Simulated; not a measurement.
**Single-point calculation of Si$_{2}$H$_{7}$OF$_{3}$**

System: Si$_{2}$H$_{7}$OF$_{3}$.
Method: RKS PBE0-D4/def2-TZVPP.

The geometry is the reactant side of a reaction. The reaction was set up to form Si1–O7, H6–F9 and Si2–H8 and to break Si1–Si2, H6–O7 and H8–F9 (atoms counted from 1 in the order of the input); sticks are drawn by distance alone. The geometry comes from this level: PBE0-D4/def2-TZVP.

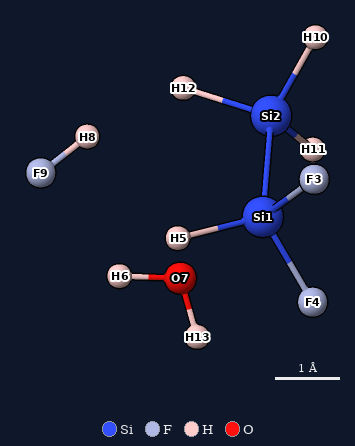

The input geometry (ball-and-stick view, seen at a tilt; atoms are numbered from 1 in the order of the input). Bond lengths as drawn: F–H 0.93 Å, F–Si 1.60 Å, H–O 0.96 Å, H–Si 1.48 to 1.50 Å and Si–Si 2.34 Å.

## Results in brief

| quantity | value |
| --- | --- |
| outcome | converged |
| total energy | −26059.4654 eV |
| mean-field energy | −26059.2398 eV |
| dispersion energy | −0.2256 eV |
| SCF solution under orbital rotations | stable |
| HOMO | −8.48 eV |
| LUMO | −0.57 eV |
| hardware | 4 CPU threads and a GPU, shared host |
| wall time | 1.9 s (CPU time 2.5 s) |
| peak memory | 0.86 GiB |

## Input
```yaml
crystal:
  periodic: [false, false, false]
  atoms:
    - {symbol: Si, position_ang: [-1.386632, -0.134687, -0.699122]}
    - {symbol: Si, position_ang: [0.809379, -0.864799, -1.060637]}
    - {symbol: F, position_ang: [-2.344263, -1.100918, -1.544000]}
    - {symbol: F, position_ang: [-1.645062, 1.313789, -1.323232]}
    - {symbol: H, position_ang: [-1.906156, -0.180312, 0.683232]}
    - {symbol: H, position_ang: [0.311121, 1.342304, 1.607035]}
    - {symbol: O, position_ang: [0.273720, 1.489427, 0.654904]}
    - {symbol: H, position_ang: [1.150735, -0.738401, 1.845536]}
    - {symbol: F, position_ang: [0.908154, -0.320969, 2.641463]}
    - {symbol: H, position_ang: [0.851470, -2.098024, -1.890710]}
    - {symbol: H, position_ang: [1.659980, 0.182109, -1.674134]}
    - {symbol: H, position_ang: [1.425650, -1.247437, 0.251823]}
    - {symbol: H, position_ang: [-0.108296, 2.357918, 0.507843]}
basis:
  gaussian: {orbitals: def2-TZVPP}
hamiltonian: {xc: pbe0, dispersion: d4}
output: {orbitals: {seedname: orbitals}}
```

Launched with:
```bash
dft run in.yaml --threads 4 --pin off --events-out ev --progress --plain --max-ram 46080MiB --backend cuda --devices 0, --max-vram 37GiB
```

## What the program printed
```
Functional definition: PBE0
  name "PBE0"
  cite "Adamo & Barone, J. Chem. Phys. 110, 6158 (1999) doi:10.1063/1.478522"
  cite "Perdew, Burke & Ernzerhof, Phys. Rev. Lett. 77, 3865 (1996) doi:10.1103/PhysRevLett.77.3865"
  parent pbe
  parameter a = 0.25
  parameter kappa = 0.804
  parameter beta = 0.06672455060314922
  exchange = (1 - a)*pbe_x(kappa = kappa, mu = beta*pi^2/3) + a*exact_x
  correlation = pbe_c(beta = beta)
1614 factors; their error is unknown
mean field evaluation 1: about -26052.4203 eV, gradient 6.9e1 eV
mean field evaluation 2: about -26044.1353 eV, gradient 1.0e2 eV
mean field evaluation 4: about -26059.1591 eV, gradient 2.7e0 eV
mean field evaluation 8: about -26059.1701 eV, gradient 3.7e-2 eV
mean field evaluation 16: about -26059.2398 eV, gradient 6.6e-5 eV
mean field -26059.23977640 eV, -957.6593981957 hartree, gradient 6.6e-5 eV, S^2 0.000000; 0 other end points of the search recorded, 0 dependent functions left out
reference -26059.23980909 eV, -957.6593993968 hartree; 35, 35 occupied and 271, 271 virtual orbitals, 1614 factors
Total energy: -26059.46538542 eV, -957.6676891742 hartree
```

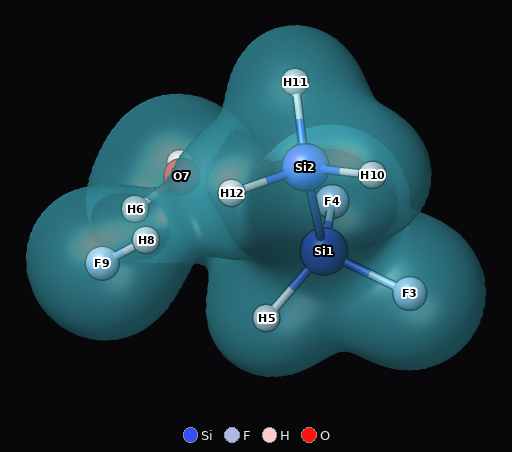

Isosurface of the total electron density at 0.05 e/Å³ (cyan), seen from the side. At this value the surface is in one piece. On the grid the lowest density along these lines, outside the cores, is 0.13 e/Å³ (Si···O, 2.69 Å), 1 e/Å³ (Si–F, 1.60 Å), 0.67 e/Å³ (Si–Si, 2.34 Å) and 2.5 e/Å³ (F–H, 0.93 Å).

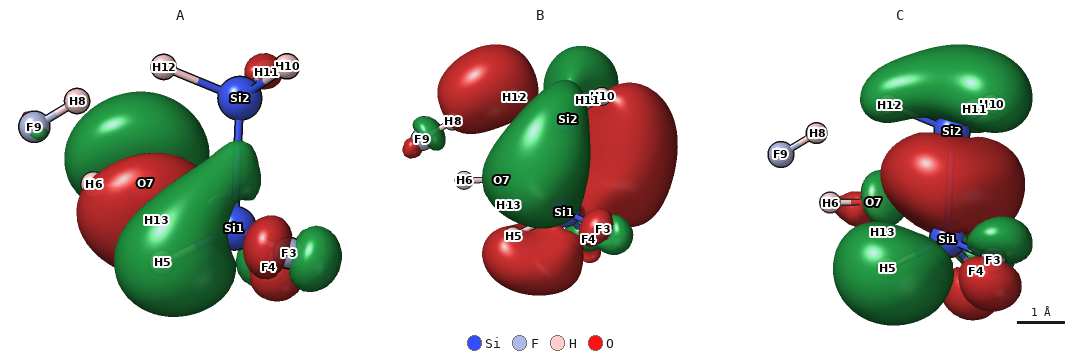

Three frontier orbitals at ±0.06 Å⁻³ᐟ² (green and red are the two phases). A is the HOMO−1 (−9.75 eV). C is the HOMO (−8.48 eV). Its weight (Hirshfeld) is mainly on Si2 (35 %), Si1 (30 %) and H5 (10 %). B is the LUMO (−0.57 eV). The HOMO–LUMO gap is 7.91 eV between the orbital energies.

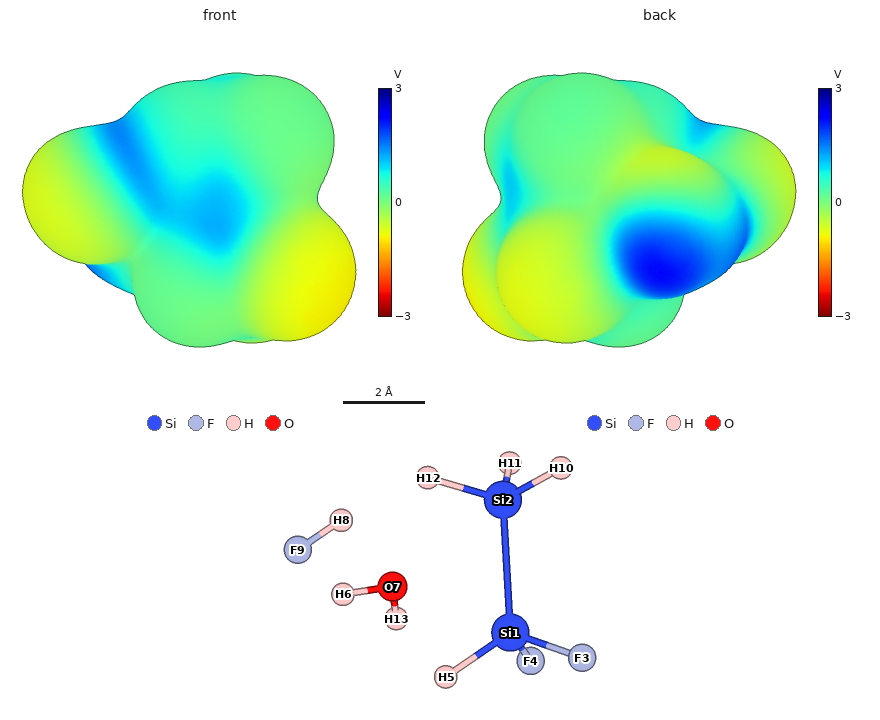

The molecular electrostatic potential painted on the density surface at 0.001 e/bohr³, seen at a tilt and from behind; the colour scale runs from red (negative) to blue (positive). The bare structure is drawn below in the same view.

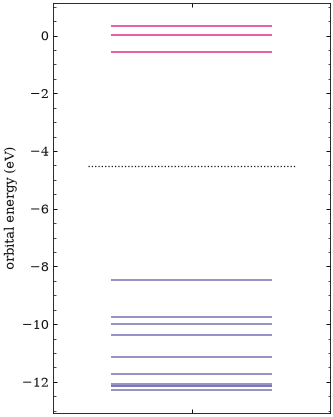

Orbital energies near the frontier; the dotted line parts filled from empty levels, and levels within 0.02 eV of each other stand side by side. Highest filled −8.48 eV, lowest empty −0.57 eV, 7.91 eV apart.

Hardware: one NVIDIA H100 GPU, with 4 threads of AMD EPYC 7R13. The machine and GPU were shared, and the program was a development build.
